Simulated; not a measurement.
# CaWO4 (I4_1/a): the host for defect calculations, part 3 of 3

Aim: the runs on the perfect crystal CaWO4 (I4_1/a) that a defect calculation needs first.

Plane-wave PAW DFT, PBEsol; single point of the host's primitive cell on a dense mesh (the session's first sound run).

So far: The structure; Primitive cell on a dense mesh; Self-consistent run; Defect free supercell relaxed from its symmetric sites.

**5. Defect free supercell relaxed from displaced atoms**

This step: plane-wave PAW DFT, PBEsol; relaxation of the defect-free supercell from random displacements, a test of the host's stability.

pristine.rattled/input.yaml

```yaml
crystal:
  lattice:
    - [5.223041284, 5.223041284, 0.0]
    - [-5.223041284, 5.223041284, 0.0]
    - [0.0, 0.0, 11.2548005346]
  atoms:
    - { symbol: Ca, position: [0.25, 0.25, 0.75] }
    - { symbol: Ca, position: [0.25, 0.75, 0.25] }
    - { symbol: Ca, position: [0.75, 0.25, 0.25] }
    - { symbol: Ca, position: [0.75, 0.75, 0.75] }
    - { symbol: Ca, position: [0.0, 0.0, 0.5] }
    - { symbol: Ca, position: [0.0, 0.5, 0.0] }
    - { symbol: Ca, position: [0.5, 0.0, 0.0] }
    - { symbol: Ca, position: [0.5, 0.5, 0.5] }
    - { symbol: W, position: [0.25, 0.25, 0.25] }
    - { symbol: W, position: [0.25, 0.75, 0.75] }
    - { symbol: W, position: [0.75, 0.25, 0.75] }
    - { symbol: W, position: [0.75, 0.75, 0.25] }
    - { symbol: W, position: [0.0, 0.0, 0.0] }
    - { symbol: W, position: [0.0, 0.5, 0.5] }
    - { symbol: W, position: [0.5, 0.0, 0.5] }
    - { symbol: W, position: [0.5, 0.5, 0.0] }
    - { symbol: O, position: [0.0429820986, 0.1987050332, 0.9130274273] }
    - { symbol: O, position: [0.0429820986, 0.6987050332, 0.4130274273] }
    - { symbol: O, position: [0.5429820986, 0.1987050332, 0.4130274273] }
    - { symbol: O, position: [0.5429820986, 0.6987050332, 0.9130274273] }
    - { symbol: O, position: [0.4570179014, 0.3012949668, 0.9130274273] }
    - { symbol: O, position: [0.4570179014, 0.8012949668, 0.4130274273] }
    - { symbol: O, position: [0.9570179014, 0.3012949668, 0.4130274273] }
    - { symbol: O, position: [0.9570179014, 0.8012949668, 0.9130274273] }
    - { symbol: O, position: [0.2070179014, 0.0512949668, 0.3369725727] }
    - { symbol: O, position: [0.2070179014, 0.5512949668, 0.8369725727] }
    - { symbol: O, position: [0.7070179014, 0.0512949668, 0.8369725727] }
    - { symbol: O, position: [0.7070179014, 0.5512949668, 0.3369725727] }
    - { symbol: O, position: [0.2929820986, 0.4487050332, 0.3369725727] }
    - { symbol: O, position: [0.2929820986, 0.9487050332, 0.8369725727] }
    - { symbol: O, position: [0.7929820986, 0.4487050332, 0.8369725727] }
    - { symbol: O, position: [0.7929820986, 0.9487050332, 0.3369725727] }
    - { symbol: O, position: [0.0512949668, 0.2929820986, 0.1630274273] }
    - { symbol: O, position: [0.0512949668, 0.7929820986, 0.6630274273] }
    - { symbol: O, position: [0.5512949668, 0.2929820986, 0.6630274273] }
    - { symbol: O, position: [0.5512949668, 0.7929820986, 0.1630274273] }
    - { symbol: O, position: [0.4487050332, 0.2070179014, 0.1630274273] }
    - { symbol: O, position: [0.4487050332, 0.7070179014, 0.6630274273] }
    - { symbol: O, position: [0.9487050332, 0.2070179014, 0.6630274273] }
    - { symbol: O, position: [0.9487050332, 0.7070179014, 0.1630274273] }
    - { symbol: O, position: [0.1987050332, 0.4570179014, 0.5869725727] }
    - { symbol: O, position: [0.1987050332, 0.9570179014, 0.0869725727] }
    - { symbol: O, position: [0.6987050332, 0.4570179014, 0.0869725727] }
    - { symbol: O, position: [0.6987050332, 0.9570179014, 0.5869725727] }
    - { symbol: O, position: [0.3012949668, 0.0429820986, 0.5869725727] }
    - { symbol: O, position: [0.3012949668, 0.5429820986, 0.0869725727] }
    - { symbol: O, position: [0.8012949668, 0.0429820986, 0.0869725727] }
    - { symbol: O, position: [0.8012949668, 0.5429820986, 0.5869725727] }
basis:
  ecutwfc: 420
  xc_grid: 2
hamiltonian:
  xc: pbesol
kpoints:
  mp_grid: { grid: [1, 1, 1] }
scf:
  occupations: { method: fermi_dirac, width: 0.01 }
  max_iter: 80
output:
  forces: true
relax:
  f_tol: 0.01
  max_steps: 120
  random_displacement: { amplitude: 0.08, seed: 57 }
checkpoint:
  write: "../pristine.rattled.run"
  compress: false
  write_wavefunctions: false
  write_every: 100000
```

On the command line:

```bash
dft run input.yaml --threads 4 --pin off --max-ram 7536MiB --backend cpu --events-out ev --progress --plain --runs-dir out
```

Numbers of over 12 decimals in the logs are rounded to 6 here.

The log of the run:

```text
[...]
Crystal: 48 atoms, lattice volume = 614.066 Å³
Basis set: ecut = 420 eV, 12061 PW (Γ), exchange–correlation on 100×100×160 points (8 copies of the dense FFT grid, shifted against one another)
Bands: 240, of which v1, the nominal top of the filled ones, is band 192 counted from 1 (191 counted from 0)
Symmetry: 1 space group operations
k-points: 1
[...]
SCF iter   1: F=—  HF=-114393.545028 eV  |F-HF|=—  |Δ(HF+E_count)|=         —  Δρ=1.54e-2  dr2=1.25e0  ethr=1.77e-3  ⟨swp⟩=6.0  Hψ=1013  notcnv=0  defer=16
[...]
SCF iter   8: F=-114393.264109 eV  HF=-114393.264109 eV  |F-HF|=5.76e-7  |Δ(HF+E_count)|=   4.52e-6  Δρ=1.31e-5  dr2=1.11e-6  ethr=6.51e-10  ⟨swp⟩=4.0  Hψ=714  notcnv=0
SCF 1 converged in 8 iterations: F = -114393.264109 eV  dr2 = 1.11e-6
[...]
relax step   1: F+E_penalty+E_count = -114393.26410947 eV  Δ(F+E_penalty+E_count) = +0.000e0 eV  max|allowed force component| = 7.304e0 eV/Å  Δτ_max = 0.0000 Å  (8 SCF iters, dr2 threshold 2.50e-6 eV, accepted)
[...]
relax step   2: F+E_penalty+E_count = -114395.69524511 eV  Δ(F+E_penalty+E_count) = -2.431e0 eV  max|allowed force component| = 1.592e0 eV/Å  Δτ_max = 0.1940 Å  (7 SCF iters, dr2 threshold 1.00e-4 eV, accepted)
relax step   3: F+E_penalty+E_count = -114396.38425228 eV  Δ(F+E_penalty+E_count) = -6.890e-1 eV  max|allowed force component| = 6.246e-2 eV/Å  Δτ_max = 0.1931 Å  (7 SCF iters, dr2 threshold 1.00e-4 eV, accepted)
relax step   4: F+E_penalty+E_count = -114396.38425599 eV  Δ(F+E_penalty+E_count) = -3.705e-6 eV  max|allowed force component| = 6.223e-2 eV/Å  Δτ_max = 0.0000 Å  (4 SCF iters, accepted)
relax step   5: F+E_penalty+E_count = -114396.38930443 eV  Δ(F+E_penalty+E_count) = -5.048e-3 eV  max|allowed force component| = 7.116e-3 eV/Å  Δτ_max = 0.0151 Å  (7 SCF iters, dr2 threshold 2.42e-7 eV, accepted)
iter 1 solved again at ethr=1.94e-11 eV; its pass at ethr=3.10e-3 eV (dr2=7.46e-8 eV) is discarded
[...]
SCF iter   3: F=-114396.389304 eV  HF=-114396.389304 eV  |F-HF|=5.60e-9  |Δ(HF+E_count)|=   2.01e-8  Δρ=1.40e-6  dr2=1.42e-8  ethr=9.08e-12  ⟨swp⟩=2.0  Hψ=562  notcnv=0
SCF 6 converged in 3 iterations: F = -114396.389304 eV  dr2 = 1.42e-8
relax step   6: F+E_penalty+E_count = -114396.38930445 eV  Δ(F+E_penalty+E_count) = -1.234e-8 eV  max|allowed force component| = 7.108e-3 eV/Å  Δτ_max = 0.0000 Å  (3 SCF iters, accepted)
SCF converged after 3 iterations
Free energy (F): -114396.389304 eV
[...]
Internal energy: -114396.389304 eV  (E = F + TS)
E sigma→0 (E₀):  -114396.389304 eV
Fermi energy:    9.490530 eV
[...]
--- Forces (eV/Å), atoms counted from 1 ---
  atom   1  Ca     0.00020903    -0.00059156     0.00199763
  atom   2  Ca    -0.00225785    -0.00148074    -0.00227233
  atom   3  Ca    -0.00135782     0.00078340     0.00075293
  atom   4  Ca     0.00100051    -0.00074571     0.00215439
  atom   5  Ca    -0.00200224     0.00008354    -0.00313060
  atom   6  Ca    -0.00293718     0.00004175    -0.00110093
  atom   7  Ca     0.00043555     0.00049487    -0.00088579
  atom   8  Ca     0.00108816     0.00177233    -0.00464032
  atom   9  W     -0.00134921    -0.00252734    -0.00710798
  atom  10  W     -0.00013550     0.00015946     0.00467397
  atom  11  W     -0.00004234     0.00187820     0.00487087
  atom  12  W      0.00129665     0.00265421    -0.00663545
  atom  13  W      0.00112173    -0.00315146    -0.00074928
  atom  14  W      0.00184477     0.00247784     0.00540501
  atom  15  W      0.00118199     0.00387823    -0.00077181
  atom  16  W      0.00658707     0.00237776     0.00260237
  atom  17  O     -0.00074564    -0.00553661     0.00249880
  atom  18  O      0.00266782    -0.00428106     0.00198607
  atom  19  O      0.00019142    -0.00355987     0.00109920
  atom  20  O     -0.00196419     0.00137435     0.00053236
  atom  21  O     -0.00143831     0.00227363     0.00225986
  atom  22  O      0.00044772     0.00051103    -0.00243495
  atom  23  O      0.00235318    -0.00095709    -0.00178624
  atom  24  O     -0.00401009     0.00595918     0.00364451
  atom  25  O      0.00083647     0.00217978    -0.00052167
  atom  26  O     -0.00267350     0.00504283    -0.00084962
  atom  27  O     -0.00259685     0.00375042    -0.00521101
  atom  28  O      0.00164973    -0.00095742     0.00116062
  atom  29  O     -0.00131420     0.00310332     0.00517091
  atom  30  O      0.00021166    -0.00106448    -0.00063445
  atom  31  O      0.00158454    -0.00403412    -0.00358185
  atom  32  O      0.00311036    -0.00366172    -0.00062183
  atom  33  O      0.00385785     0.00062938     0.00425491
  atom  34  O      0.00146786    -0.00075779     0.00110356
  atom  35  O      0.00021741     0.00115350     0.00254697
  atom  36  O      0.00517104     0.00213576     0.00075710
  atom  37  O     -0.00337270    -0.00161322     0.00392528
  atom  38  O     -0.00241135    -0.00367147     0.00017769
  atom  39  O      0.00069659    -0.00170699    -0.00442926
  atom  40  O     -0.00178895    -0.00309584     0.00018906
  atom  41  O     -0.00353372    -0.00229067    -0.00659242
  atom  42  O     -0.00006673     0.00083949     0.00189394
  atom  43  O     -0.00473393    -0.00015711    -0.00344021
  atom  44  O     -0.00250182    -0.00132063    -0.00024295
  atom  45  O      0.00134648    -0.00055416     0.00229446
  atom  46  O      0.00281864    -0.00120795     0.00010087
  atom  47  O     -0.00012131     0.00221452     0.00224589
  atom  48  O     -0.00005247     0.00112834    -0.00265954
  max |Σ_I F_I| component: 2.79e-5 eV/Å
--- Relaxed structure (6 steps of the walk, 6 accepted, 0 SCFs on fresh bases) ---
  F+E_penalty+E_count = -114396.38930445 eV   max|allowed force component| = 7.108e-3 eV/Å
  atoms:
    - { symbol: Ca, position: [0.250752, 0.249614, 0.750882] }
    - { symbol: Ca, position: [0.250763, 0.749708, 0.250944] }
    - { symbol: Ca, position: [0.750757, 0.249710, 0.250883] }
    - { symbol: Ca, position: [0.750764, 0.749667, 0.750891] }
    - { symbol: Ca, position: [0.000791, -0.000220, 0.500978] }
    - { symbol: Ca, position: [0.000750, 0.499602, 0.000932] }
    - { symbol: Ca, position: [0.500670, -0.000447, 0.000924] }
    - { symbol: Ca, position: [0.500702, 0.499673, 0.500993] }
    - { symbol: W, position: [0.250728, 0.249716, 0.250887] }
    - { symbol: W, position: [0.250755, 0.749506, 0.750848] }
    - { symbol: W, position: [0.750721, 0.249564, 0.750975] }
    - { symbol: W, position: [0.750678, 0.749840, 0.251009] }
    - { symbol: W, position: [0.000702, -0.000446, 0.000787] }
    - { symbol: W, position: [0.000745, 0.499876, 0.500949] }
    - { symbol: W, position: [0.500809, -0.000203, 0.500943] }
    - { symbol: W, position: [0.500682, 0.499530, 0.000864] }
    - { symbol: O, position: [0.045113, 0.197902, 0.913895] }
    - { symbol: O, position: [0.044961, 0.698156, 0.413942] }
    - { symbol: O, position: [0.544979, 0.198050, 0.413903] }
    - { symbol: O, position: [0.544974, 0.697808, 0.913911] }
    - { symbol: O, position: [0.456487, 0.301217, 0.913876] }
    - { symbol: O, position: [0.456503, 0.801503, 0.414009] }
    - { symbol: O, position: [0.956500, 0.301596, 0.414002] }
    - { symbol: O, position: [0.956536, 0.801160, 0.913848] }
    - { symbol: O, position: [0.206388, 0.051450, 0.337847] }
    - { symbol: O, position: [0.206517, 0.551192, 0.837815] }
    - { symbol: O, position: [0.706591, 0.051258, 0.837995] }
    - { symbol: O, position: [0.706456, 0.551550, 0.337973] }
    - { symbol: O, position: [0.294977, 0.448016, 0.337833] }
    - { symbol: O, position: [0.294953, 0.947767, 0.837844] }
    - { symbol: O, position: [0.794895, 0.447854, 0.837962] }
    - { symbol: O, position: [0.794957, 0.948197, 0.337936] }
    - { symbol: O, position: [0.052430, 0.293990, 0.163917] }
    - { symbol: O, position: [0.052512, 0.793885, 0.663846] }
    - { symbol: O, position: [0.552502, 0.293755, 0.663899] }
    - { symbol: O, position: [0.552353, 0.794062, 0.164051] }
    - { symbol: O, position: [0.448967, 0.205421, 0.163855] }
    - { symbol: O, position: [0.449160, 0.705488, 0.663924] }
    - { symbol: O, position: [0.949093, 0.205453, 0.664080] }
    - { symbol: O, position: [0.948918, 0.705498, 0.164006] }
    - { symbol: O, position: [0.199037, 0.455594, 0.587961] }
    - { symbol: O, position: [0.198925, 0.955337, 0.087806] }
    - { symbol: O, position: [0.698931, 0.455362, 0.087907] }
    - { symbol: O, position: [0.699119, 0.955538, 0.587921] }
    - { symbol: O, position: [0.302435, 0.044049, 0.587821] }
    - { symbol: O, position: [0.302425, 0.543972, 0.087826] }
    - { symbol: O, position: [0.802463, 0.043832, 0.087797] }
    - { symbol: O, position: [0.802454, 0.543931, 0.587958] }
```

It took 10 s on 4 threads of Intel Xeon Platinum 8488C (Sapphire Rapids), shared host; peak memory 0.84 GiB.

Relaxation path:

| step | energy less that of the first step (eV) | largest force component (eV/Å) |
| --- | --- | --- |
| 1 | 0.0000 | 7.3043 |
| 2 | -2.4311 | 1.5924 |
| 3 | -3.1201 | 0.0625 |
| 4 | -3.1201 | 0.0622 |
| 5 | -3.1252 | 0.0071 |
| 6 | -3.1252 | 0.0071 |

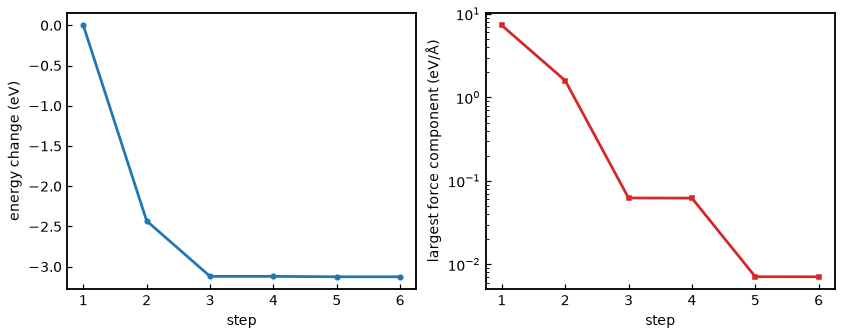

Energy and largest force along the relaxation.

The atoms that moved most (Å, from the sites as typed, ahead of the random displacement, the mean shift of all atoms taken out):

| atom | dx | dy | dz | length |
| --- | --- | --- | --- | --- |
| O17 | 0.010 | 0.005 | -0.001 | 0.011 |
| O42 | 0.004 | -0.010 | -0.001 | 0.011 |
| O45 | -0.005 | 0.009 | -0.001 | 0.011 |
| O36 | -0.006 | 0.009 | 0.001 | 0.011 |
| O25 | -0.010 | -0.005 | 0.000 | 0.011 |
| O43 | 0.004 | -0.010 | 0.000 | 0.011 |
| O28 | -0.010 | -0.004 | 0.001 | 0.011 |
| O23 | -0.010 | -0.003 | 0.001 | 0.010 |

The relaxation ends 65 meV an atom lower than the displaced start, with a largest force component of 0.0071 eV/Å.

**6. What came out**

```json
{
  "supercell relaxed in its symmetry less the displaced and relaxed one": "0.000 eV",
  "energy an atom at the zone centre alone less that on the dense mesh": "0.015 eV"
}
```

In words: Step 4: First to last step the energy falls by 0.004 eV; the largest move, 0.009 Å, is that of O36 and 31 other atoms alike. Step 5: The energy fell by 3.125 eV from the randomly displaced start; against the sites as typed, O17 ends farthest off, by 0.01 Å, once the mean shift is taken out. The displaced cell ends within 0.01 eV of the symmetric one relaxed in its symmetry, so no lower structure shows in this supercell. All at zero temperature.

[Logs are printed without paths, hosts, clocks, repeated set-up lines and the standing remarks that a program may print on its own settings, such as how far it seeks lower states.]

[Hosts, paths, dates, database ids (printed as entryN), source tags and the programs' standing remarks are cut or masked in the printed files.]

[Runs of the host that timed out are not shown.]

[For some hosts the program warned that the k-mesh of the response run may be too coarse for force constants and the static dielectric constant; such warnings are not always shown.]
